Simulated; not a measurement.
**HBr (singlet): correlated methods under varied settings at distance Br1–H2 = 3.902 Å**

Aim: run HBr (singlet) at one geometry under a spread of methods and options, and see what each costs and gives.

Computed with an electronic-structure code, Gaussian basis. Level: the settings change from run to run.

16 further runs of the same task are left out: 13 that didn't finish, 3 set aside as unsound or not needed.

## Step 1: What is computed

The geometry derives from a PBE0/def2-TZVP stationary point (not a proven minimum). One bond is set to the value named and the two fragments are kept rigid. No spin-orbit coupling is included. The filled d shell of Br may be among the frozen orbitals whatever the setting's name suggests; the logs give the count.

2 atoms, charge 0, spin multiplicity 1.

Atoms are counted from 1 here; the program's logs count them from 0.

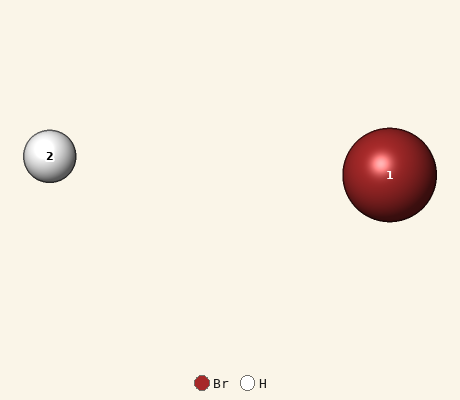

The structure; bromine red, hydrogen white; atoms are numbered from 1 in the order of the file.

Coordinates:

```mol
BrH
  3D, bonds by distance, orders not assigned

  2  0  0  0  0  0  0  0  0  0999 V2000
    0.0000    0.0000    0.0000 Br  0  0
    0.0000    0.0000    3.9020 H   0  0
M  END
```

## Step 2: CASCI(6,3)/cc-pVDZ

The input, in.yaml:

```yaml
crystal:
  periodic: [false, false, false]
  atoms:
    - {symbol: Br, position_ang: [0.000000, 0.000000, 0.000000]}
    - {symbol: H, position_ang: [0.000000, 0.000000, 3.902000]}
basis:
  gaussian: {orbitals: cc-pVDZ, fitting: {mean_field: def2-universal-jkfit}}
correlation: {active_space: {window: {electrons: 6, orbitals: 3}, fixed_orbitals: true}}
accuracy: high
```

Command:

```bash
dft run in.yaml --threads 1 --pin off --events-out ev --progress --plain --max-ram 2393MiB
```

Log:

```text
Functional definition: HF
  name "HF"
  cite "Fock, Z. Phys. 61, 126 (1930) doi:10.1007/BF01340294"
  parent pbe
  exchange = exact_x
  correlation = 0
284 factors; integrals over basis functions are off by at most 7.4e-1 eV
mean field evaluation 1: about -70002.7865 eV, gradient 1.6e1 eV
mean field evaluation 2: about -69994.7894 eV, gradient 3.9e1 eV
mean field evaluation 4: about -70002.2808 eV, gradient 1.9e1 eV
mean field evaluation 8: about -70006.6457 eV, gradient 1.3e-6 eV
mean field evaluation 16: about -70005.6786 eV, gradient 7.1e-1 eV
mean field evaluation 32: about -70006.5791 eV, gradient 5.7e-1 eV
mean field -70006.64570326 eV, -2572.6967773859 hartree, gradient 9.1e-9 eV, S^2 0.000000; 6 other end points of the search recorded, 0 dependent functions left out
reference -70006.64570326 eV, -2572.6967773859 hartree; 18, 18 occupied and 14, 14 virtual orbitals, 284 factors
state -70006.64570326 eV, -2572.6967773859 hartree
Total energy: -70006.64570326 eV, -2572.6967773859 hartree
```

Wall time 0.36 s (1 thread of Arm Neoverse V1, shared host).

From the report: 1 determinant; active occupations 2.00, 2.00, 2.00. With so small a space the active step adds no correlation: the energy is the mean field's.

## Step 3: MRCISD+Q(4,4)/6-31G

The input, in.yaml:

```yaml
crystal:
  periodic: [false, false, false]
  atoms:
    - {symbol: Br, position_ang: [0.000000, 0.000000, 0.000000]}
    - {symbol: H, position_ang: [0.000000, 0.000000, 3.902000]}
basis:
  gaussian: {orbitals: 6-31G}
correlation: {method: fic_mrcisd_q, electrons: valence, active_space: {window: {electrons: 4, orbitals: 4}}}
```

Launched as before.

Log:

```text
Functional definition: HF
  name "HF"
  cite "Fock, Z. Phys. 61, 126 (1930) doi:10.1007/BF01340294"
  parent pbe
  exchange = exact_x
  correlation = 0
292 factors; integrals over basis functions are off by at most 8.8e-4 eV
mean field evaluation 1: about -69994.0301 eV, gradient 1.6e1 eV
mean field evaluation 2: about -69994.0300 eV, gradient 1.6e1 eV
mean field evaluation 4: about -69988.1101 eV, gradient 2.7e1 eV
mean field evaluation 8: about -69997.7509 eV, gradient 4.9e-1 eV
mean field evaluation 16: about -69996.7839 eV, gradient 6.9e-1 eV
mean field evaluation 32: about -69996.7603 eV, gradient 2.9e0 eV
mean field evaluation 64: about -69996.8001 eV, gradient 1.1e1 eV
mean field -69997.75332602 eV, -2572.3699885498 hartree, gradient 1.7e-6 eV, S^2 0.000000; 6 other end points of the search recorded, 0 dependent functions left out; unrestricted orbitals would lower it
reference -69997.75332602 eV, -2572.3699885498 hartree; 18, 18 occupied and 13, 13 virtual orbitals, 292 factors
state -70002.40178035 eV, -2572.5408160956 hartree
contracted CI cycle   1: correlation 0.00000000 eV, 0.0000000000 hartree, residual 3.96e1 eV
contracted CI cycle   2: correlation -4.00975037 eV, -0.1473556080 hartree, residual 3.08e0 eV
contracted CI cycle   3: correlation -4.06105609 eV, -0.1492410588 hartree, residual 5.45e-1 eV
contracted CI cycle   4: correlation -4.06349174 eV, -0.1493305673 hartree, residual 1.38e-1 eV
contracted CI cycle   5: correlation -4.06364218 eV, -0.1493360956 hartree, residual 3.28e-2 eV
contracted CI cycle   6: correlation -4.06365053 eV, -0.1493364024 hartree, residual 9.06e-3 eV
contracted CI cycle   7: correlation -4.06365116 eV, -0.1493364256 hartree, residual 2.06e-3 eV
state -70002.40178035 eV, -2572.5408160956 hartree; corrected -70006.54273562 eV, -2572.6929933951 hartree
Total energy: -70006.54273562 eV, -2572.6929933951 hartree
```

Wall time 1.5 s (1 thread of Arm Neoverse V1, shared host).

From the report: 36 determinants; active occupations 2.00, 1.09, 0.91, 0.00.

## Step 4: CCSDT(Q) on RHF/cc-pVDZ

The input, in.yaml:

```yaml
crystal:
  periodic: [false, false, false]
  atoms:
    - {symbol: Br, position_ang: [0.000000, 0.000000, 0.000000]}
    - {symbol: H, position_ang: [0.000000, 0.000000, 3.902000]}
basis:
  gaussian: {orbitals: cc-pVDZ}
magnetization: {spin_polarized: false}
correlation: {method: ccsdt_q, electrons: valence}
accuracy: high
scf: {lower_state_search: off}
```

Launched as before.

Log:

```text
Functional definition: HF
  name "HF"
  cite "Fock, Z. Phys. 61, 126 (1930) doi:10.1007/BF01340294"
  parent pbe
  exchange = exact_x
  correlation = 0
these checks for a lower state are left out or cut short: stability, starts, cluster_reference, orbital_swaps, neighbouring_geometries, increment
508 factors; integrals over basis functions are off by at most 4.6e-9 eV
mean field evaluation 1: about -70002.7843 eV, gradient 1.6e1 eV
mean field evaluation 2: about -70002.7872 eV, gradient 1.6e1 eV
mean field evaluation 4: about -69997.6075 eV, gradient 2.7e1 eV
mean field evaluation 8: about -70006.6419 eV, gradient 6.5e-1 eV
mean field evaluation 16: about -70006.6461 eV, gradient 2.1e-8 eV
mean field -70006.64606029 eV, -2572.6967905068 hartree, gradient 2.1e-8 eV, S^2 0.000000; 0 other end points of the search recorded, 0 dependent functions left out
9 core orbitals not correlated: weight in the atoms' cores, before any rotation towards them, 1.000 or more for the frozen orbitals, at most 0.000 for the correlated occupied ones
reference -70006.64606029 eV, -2572.6967905068 hartree; 9, 9 occupied and 14, 14 virtual orbitals, 508 factors
second order -6.25113387 eV of doubles, -0.00000000 eV of singles
cycle   1  -4.88116752 eV  change    -1.3e0 eV  update   1.5e-1
cycle   2  -5.61155644 eV  change   -7.3e-1 eV  update   1.3e-1
cycle   3  -6.12041477 eV  change   -5.1e-1 eV  update   1.1e-1
cycle   4  -6.51353358 eV  change   -3.9e-1 eV  update   9.6e-2
cycle   5  -6.82509361 eV  change   -3.1e-1 eV  update   8.0e-2
cycle   6  -7.07208882 eV  change   -2.5e-1 eV  update   6.5e-2
cycle   7  -7.26613771 eV  change   -1.9e-1 eV  update   5.1e-2
cycle   8  -7.94261343 eV  change   -6.8e-1 eV  update   4.0e-2
cycle   9  -7.88616412 eV  change    5.6e-2 eV  update   6.2e-3
cycle  10  -7.80490046 eV  change    8.1e-2 eV  update   1.6e-3
cycle  11  -7.86128386 eV  change   -5.6e-2 eV  update   7.1e-3
cycle  12  -7.88177543 eV  change   -2.0e-2 eV  update   2.4e-3
cycle  13  -7.88454594 eV  change   -2.8e-3 eV  update   4.4e-4
cycle  14  -7.88585412 eV  change   -1.3e-3 eV  update   2.1e-4
cycle  15  -7.88662181 eV  change   -7.7e-4 eV  update   9.5e-5
cycle  16  -7.88690879 eV  change   -2.9e-4 eV  update   2.5e-5
cycle  17  -7.88689922 eV  change    9.6e-6 eV  update   9.4e-7
cycle  18  -7.88689804 eV  change    1.2e-6 eV  update   4.7e-7
cycle  19  -7.88690014 eV  change   -2.1e-6 eV  update   2.3e-7
cycle  20  -7.88689930 eV  change    8.4e-7 eV  update   1.2e-7
cycle  21  -7.88689981 eV  change   -5.1e-7 eV  update   1.3e-7
cycle  22  -7.88690055 eV  change   -7.4e-7 eV  update   7.6e-8
cycle  23  -7.88690069 eV  change   -1.4e-7 eV  update   1.7e-8
cycle  24  -7.88690070 eV  change   -7.3e-9 eV  update   5.3e-9
cycle  25  -7.88690070 eV  change   -2.9e-9 eV  update   1.9e-9
cycle  26  -7.88690070 eV  change  -2.6e-10 eV  update  6.1e-10
perturbative correction -0.02612130 eV, -0.0009599401 hartree
WARN: these amplitudes may be one of several solutions (largest doubles amplitude 0.94, level shift 9.90 eV)
Total energy: -70014.55908230 eV, -2572.9875887019 hartree
Checks for a lower state left out: stability, starts, cluster_reference, orbital_swaps, neighbouring_geometries, increment
```

Wall time 3.7 s (1 thread of Arm Neoverse V1, shared host).

From the report: correlation -7.9130 eV; T1 0.044; largest double amplitude 0.94. The report flags that the cluster equations may have other roots.

## Step 5: BCCD/cc-pVDZ

The input, in.yaml:

```yaml
crystal:
  periodic: [false, false, false]
  atoms:
    - {symbol: Br, position_ang: [0.000000, 0.000000, 0.000000]}
    - {symbol: H, position_ang: [0.000000, 0.000000, 3.902000]}
basis:
  gaussian: {orbitals: cc-pVDZ}
magnetization: {spin_polarized: true, initial_magnetization: 0}
hamiltonian: {xc: {name: PBE}}
correlation: {method: bccd, electrons: outside_noble_gas}
scf: {omitted_lower_state_checks: [cluster_reference]}
```

Launched as before.

Log:

```text
Functional definition: PBE
  name "PBE"
  cite "Perdew, Burke & Ernzerhof, Phys. Rev. Lett. 77, 3865 (1996) doi:10.1103/PhysRevLett.77.3865"
  parent pbe
  parameter kappa = 0.804
  parameter beta = 0.06672455060314922
  exchange = pbe_x(kappa = kappa, mu = beta*pi^2/3)
  correlation = pbe_c(beta = beta)
these checks for a lower state are left out or cut short: cluster_reference
358 factors; integrals over basis functions are off by at most 2.2e-4 eV
mean field evaluation 1: about -70039.4725 eV, gradient 1.4e1 eV
mean field evaluation 2: about -70039.4724 eV, gradient 1.4e1 eV
mean field evaluation 4: about -70032.8263 eV, gradient 2.2e1 eV
mean field evaluation 8: about -70046.1438 eV, gradient 1.7e0 eV
mean field evaluation 16: about -70046.3989 eV, gradient 1.5e0 eV
mean field evaluation 32: about -70046.3360 eV, gradient 7.5e-1 eV
mean field evaluation 64: about -70047.3509 eV, gradient 2.8e-1 eV
mean field evaluation 96: about -70047.3228 eV, gradient 3.9e-1 eV
mean field evaluation 128: about -70047.3513 eV, gradient 7.8e-3 eV
mean field evaluation 160: about -70035.4474 eV, gradient 1.6e1 eV
mean field evaluation 192: about -70047.3169 eV, gradient 6.9e-1 eV
mean field -70047.35128031 eV, -2574.1926797514 hartree, gradient 1.4e-6 eV, S^2 0.963896; 13 other end points of the search recorded, 0 dependent functions left out
14 core orbitals not correlated: weight in the atoms' cores, before any rotation towards them, 1.000 or more for the frozen orbitals, at most 0.000 for the correlated occupied ones
reference -70010.87615967 eV, -2572.8522437917 hartree; 4, 4 occupied and 14, 14 virtual orbitals, 358 factors
second order -2.59330805 eV of doubles, -0.20268457 eV of singles
cycle   1  -3.09621617 eV  change   -3.0e-1 eV  update   3.4e-2
cycle   2  -3.15769593 eV  change   -6.1e-2 eV  update   1.7e-2
cycle   3  -3.16903423 eV  change   -1.1e-2 eV  update   6.0e-3
cycle   4  -3.16723073 eV  change    1.8e-3 eV  update   1.9e-3
cycle   5  -3.16640392 eV  change    8.3e-4 eV  update   3.6e-4
cycle   6  -3.16638469 eV  change    1.9e-5 eV  update   8.2e-5
cycle   7  -3.16638078 eV  change    3.9e-6 eV  update   7.0e-5
cycle   8  -3.16638857 eV  change   -7.8e-6 eV  update   6.5e-5
cycle   9  -3.16639652 eV  change   -7.9e-6 eV  update   5.2e-5
cycle  10  -3.16639509 eV  change    1.4e-6 eV  update   2.1e-5
cycle  11  -3.16639394 eV  change    1.1e-6 eV  update   6.4e-6
Total energy: -70014.04255361 eV, -2572.9686066228 hartree
Checks for a lower state left out: cluster_reference
```

Wall time 6.5 s (1 thread of Arm Neoverse V1, shared host).

From the report: ⟨S²⟩ of the determinant 0.964 (pure singlet: 0.00); correlation -3.1664 eV; largest double amplitude 0.05. The determinant is far from a pure spin state, so its energy mixes those of several spin states (harmless only where they are near-degenerate, as at dissociation).

## Step 6: CCSD(T) on UHF/def2-TZVP

The input, in.yaml:

```yaml
crystal:
  periodic: [false, false, false]
  atoms:
    - {symbol: Br, position_ang: [0.000000, 0.000000, 0.000000]}
    - {symbol: H, position_ang: [0.000000, 0.000000, 3.902000]}
basis:
  gaussian: {orbitals: def2-TZVP}
magnetization: {spin_polarized: true, initial_magnetization: 0}
correlation: {method: ccsd_t, electrons: outside_noble_gas}
scf: {lower_state_search: off}
```

Launched as before.

Log:

```text
Functional definition: HF
  name "HF"
  cite "Fock, Z. Phys. 61, 126 (1930) doi:10.1007/BF01340294"
  parent pbe
  exchange = exact_x
  correlation = 0
these checks for a lower state are left out or cut short: stability, starts, cluster_reference, orbital_swaps, neighbouring_geometries, increment
371 factors; integrals over basis functions are off by at most 5.7e-4 eV
mean field evaluation 1: about -70003.7357 eV, gradient 1.2e1 eV
mean field evaluation 2: about -70003.7357 eV, gradient 1.2e1 eV
mean field evaluation 4: about -69998.1248 eV, gradient 2.1e1 eV
mean field evaluation 8: about -70003.8711 eV, gradient 1.0e1 eV
mean field evaluation 16: about -70012.1161 eV, gradient 1.4e0 eV
mean field -70012.12063245 eV, -2572.8979773229 hartree, gradient 2.1e-6 eV, S^2 1.006878; 0 other end points of the search recorded, 0 dependent functions left out
14 core orbitals not correlated: weight in the atoms' cores, before any rotation towards them, 1.000 or more for the frozen orbitals, at most 0.000 for the correlated occupied ones
reference -70012.12063245 eV, -2572.8979773229 hartree; 4, 4 occupied and 36, 36 virtual orbitals, 371 factors
second order -3.65071139 eV of doubles, -0.00000000 eV of singles
cycle   1  -4.06742515 eV  change   -4.2e-1 eV  update   3.7e-2
cycle   2  -4.18020242 eV  change   -1.1e-1 eV  update   1.1e-2
cycle   3  -4.18484518 eV  change   -4.6e-3 eV  update   2.4e-3
cycle   4  -4.18450743 eV  change    3.4e-4 eV  update   4.8e-4
cycle   5  -4.18444320 eV  change    6.4e-5 eV  update   2.4e-4
cycle   6  -4.18446299 eV  change   -2.0e-5 eV  update   1.8e-4
cycle   7  -4.18450071 eV  change   -3.8e-5 eV  update   1.6e-4
cycle   8  -4.18445854 eV  change    4.2e-5 eV  update   1.2e-4
cycle   9  -4.18448776 eV  change   -2.9e-5 eV  update   5.0e-5
cycle  10  -4.18448968 eV  change   -1.9e-6 eV  update   1.3e-5
cycle  11  -4.18448931 eV  change    3.7e-7 eV  update   4.2e-6
perturbative correction -0.12445611 eV, -0.0045736778 hartree
Total energy: -70016.42957788 eV, -2573.0563281465 hartree
Checks for a lower state left out: stability, starts, cluster_reference, orbital_swaps, neighbouring_geometries, increment
```

Wall time 0.93 s (1 thread of Arm Neoverse V1, shared host).

From the report: ⟨S²⟩ of the determinant 1.007 (pure singlet: 0.00); correlation -4.3089 eV; T1 0.006; largest double amplitude 0.04. The determinant is far from a pure spin state, so its energy mixes those of several spin states (harmless only where they are near-degenerate, as at dissociation).

## Step 7: BCCD(T) on UHF/pcseg-2

The input, in.yaml:

```yaml
crystal:
  periodic: [false, false, false]
  atoms:
    - {symbol: Br, position_ang: [0.000000, 0.000000, 0.000000]}
    - {symbol: H, position_ang: [0.000000, 0.000000, 3.902000]}
basis:
  gaussian: {orbitals: pcseg-2}
magnetization: {spin_polarized: true, initial_magnetization: 0}
correlation: {method: bccd_t, electrons: outside_noble_gas}
```

Launched as before.

Log:

```text
Functional definition: HF
  name "HF"
  cite "Fock, Z. Phys. 61, 126 (1930) doi:10.1007/BF01340294"
  parent pbe
  exchange = exact_x
  correlation = 0
345 factors; integrals over basis functions are off by at most 5.5e-4 eV
mean field evaluation 1: about -70004.3133 eV, gradient 1.2e1 eV
mean field evaluation 2: about -70004.3133 eV, gradient 1.2e1 eV
mean field evaluation 4: about -69998.7287 eV, gradient 2.1e1 eV
mean field evaluation 8: about -70004.6721 eV, gradient 9.0e0 eV
mean field evaluation 16: about -70009.9816 eV, gradient 6.5e0 eV
mean field evaluation 32: about -70004.4043 eV, gradient 1.1e1 eV
mean field evaluation 64: about -70012.6466 eV, gradient 8.0e-3 eV
mean field evaluation 96: about -70012.6498 eV, gradient 1.2e-1 eV
mean field evaluation 128: about -70012.6465 eV, gradient 2.8e-3 eV
mean field evaluation 160: about -70012.6529 eV, gradient 7.8e-10 eV
mean field evaluation 192: about -70012.6391 eV, gradient 3.7e-1 eV
mean field evaluation 224: about -70012.6464 eV, gradient 1.3e-1 eV
mean field evaluation 256: about -70004.5410 eV, gradient 3.7e-2 eV
mean field evaluation 288: about -70002.8096 eV, gradient 9.1e-1 eV
mean field evaluation 320: about -70012.6510 eV, gradient 3.6e-1 eV
mean field evaluation 352: about -70012.6457 eV, gradient 3.1e-1 eV
mean field -70012.65291102 eV, -2572.9175381995 hartree, gradient 7.8e-10 eV, S^2 1.006919; 11 other end points of the search recorded, 0 dependent functions left out
determinant -70012.65291102 eV, -2572.9175381995 hartree, with singles and doubles -70016.81103379 eV, -2573.0703463927 hartree
determinant -70012.64661795 eV, -2572.9173069334 hartree, with singles and doubles -70016.80469098 eV, -2573.0701132986 hartree
determinant -70012.65291102 eV, -2572.9175381995 hartree, with singles and doubles -70016.80732159 eV, -2573.0702099718 hartree
determinant -70012.64661795 eV, -2572.9173069334 hartree, with singles and doubles -70016.80098196 eV, -2573.0699769946 hartree
14 core orbitals not correlated: weight in the atoms' cores, before any rotation towards them, 1.000 or more for the frozen orbitals, at most 0.000 for the correlated occupied ones
reference -70012.65291102 eV, -2572.9175381995 hartree; 4, 4 occupied and 39, 39 virtual orbitals, 345 factors
second order -3.61698774 eV of doubles, -0.00000000 eV of singles
cycle   1  -4.15284033 eV  change    1.6e-3 eV  update   8.2e-4
cycle   2  -4.15261066 eV  change    2.3e-4 eV  update   1.8e-4
cycle   3  -4.15265047 eV  change   -4.0e-5 eV  update   6.1e-5
cycle   4  -4.15267956 eV  change   -2.9e-5 eV  update   1.6e-5
cycle   5  -4.15268216 eV  change   -2.6e-6 eV  update   8.2e-6
perturbative correction -0.12320947 eV, -0.0045278647 hartree
Total energy: -70016.92880266 eV, -2573.0746743188 hartree
```

It took 7 s on 1 thread of Arm Neoverse V1, shared host.

From the report: ⟨S²⟩ of the determinant 1.007 (pure singlet: 0.00); correlation -4.2759 eV; largest double amplitude 0.05. The determinant is far from a pure spin state, so its energy mixes those of several spin states (harmless only where they are near-degenerate, as at dissociation).

[end of part 1 of 2]
